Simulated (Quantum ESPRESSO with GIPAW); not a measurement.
# Reading a static ¹³C powder pattern: CsCOF₃

CsCOF₃ (space group P2₁/c, No. 14). GIPAW with PBEsol, as programmed for Quantum ESPRESSO, gave the shielding tensors, after the atoms had been relaxed in the given cell. Shifts (zero: tetramethylsilane) follow from the shieldings by a line fitted to 6 measured values of other solids, which scatter about it by 0.8 ppm. The plot shows what the C site would give in a powder that doesn't spin, from the shielding tensor alone; couplings to other nuclei are left out, and 1.7 ppm of broadening is added.

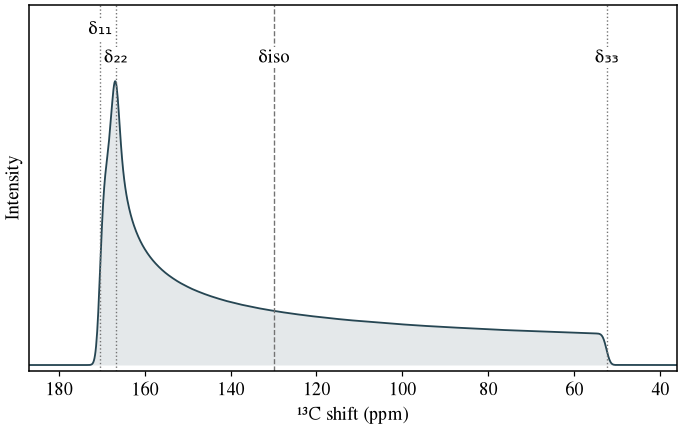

Each C atom has three F and one O at 1.23 to 1.45 Å. The pattern begins at δ₁₁ = 170.4 ppm, peaks at δ₂₂ = 166.8 ppm and ends at δ₃₃ = 52.4 ppm: the shifts with the field along each of the tensor's own axes. The span is 118.0 ppm. Fast spinning at the magic angle would gather all this into one line at the mean, 129.9 ppm. Whether CsCOF₃ takes this structure at room conditions isn't tested here.

Values given without a source come from calculations.

Wall times in the study that this comes from, which may hold more runs than are used here (PBEsol, CsCOF3, 24 atoms, k-mesh 3×2×2, cutoff 55 Ry), all on 8 MPI ranks of Arm Neoverse N1, shared host:

| program | run | wall time |
| --- | --- | --- |
| Quantum ESPRESSO's pw.x | SCF | 4 min |
| Quantum ESPRESSO's gipaw.x | NMR shieldings | 29 min |

Each time is that of one step. Some steps read the files of earlier runs, which need not all be listed here.

[This study's Quantum ESPRESSO runs used a patched development version (8.0dev).]
